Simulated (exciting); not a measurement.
# X-ray absorption near the Mg K edge of MgSe from the Bethe–Salpeter equation

MgSe, hexagonal, space group P6₃mc (No. 186), with a = 4.221 Å and c = 6.817 Å. The absorbing Mg atom has four Se at 2.57 Å as nearest neighbours. The all-electron program exciting solved the Bethe–Salpeter equation for the Mg K edge on LDA bands, with 36 empty bands on 4 × 4 × 2 k-points and a Lorentzian half width of 0.45 eV. The curves differ in how much of the interaction between the excited electron and the core hole they keep.

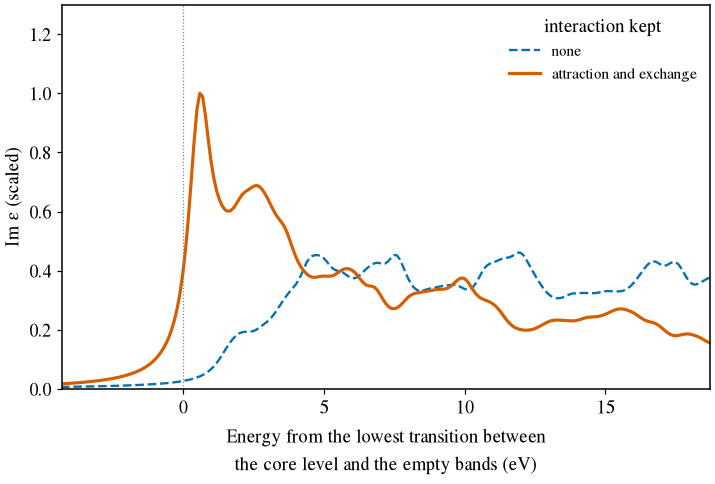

Of the absorption drawn, the part below 3 eV rises from 7 to 34 %: the attraction between the electron and the hole moves weight down. The first bright line lies 0.5 eV above the plot's zero but 0.6 eV below the lowest transition that this mesh of k-points holds: the core hole attracts the electron, but whether it binds it this run doesn't tell. On 32 k-points such energies aren't converged. Small wiggles at higher energy come partly from the coarse mesh. Absolute edge energies aren't given, since Kohn–Sham levels miss them by far. MgSe normally takes another structure (Fm3̄m).

Unless a measurement is named, the values are calculated.

Wall times in the study that this comes from, which may hold more runs than are used here (exciting, LDA, LAPW, MgSe, 4 atoms, k-mesh 4×4×2), on shared hosts:

| run | empty bands | hardware | runs | wall time |
| --- | --- | --- | --- | --- |
| SCF | – | 2 MPI ranks of Arm Neoverse V1 | 2 | 27 to 28 s each |
| core-level BSE | 36 | 2 MPI ranks of Arm Neoverse V1 | 1 | 22 min |
| independent-particle core spectrum, from stored matrix elements | 36 | 2 threads of Arm Neoverse V1 | 1 | 1.5 s |

Each time is that of one step. Some steps read the files of earlier runs, which need not all be listed here.
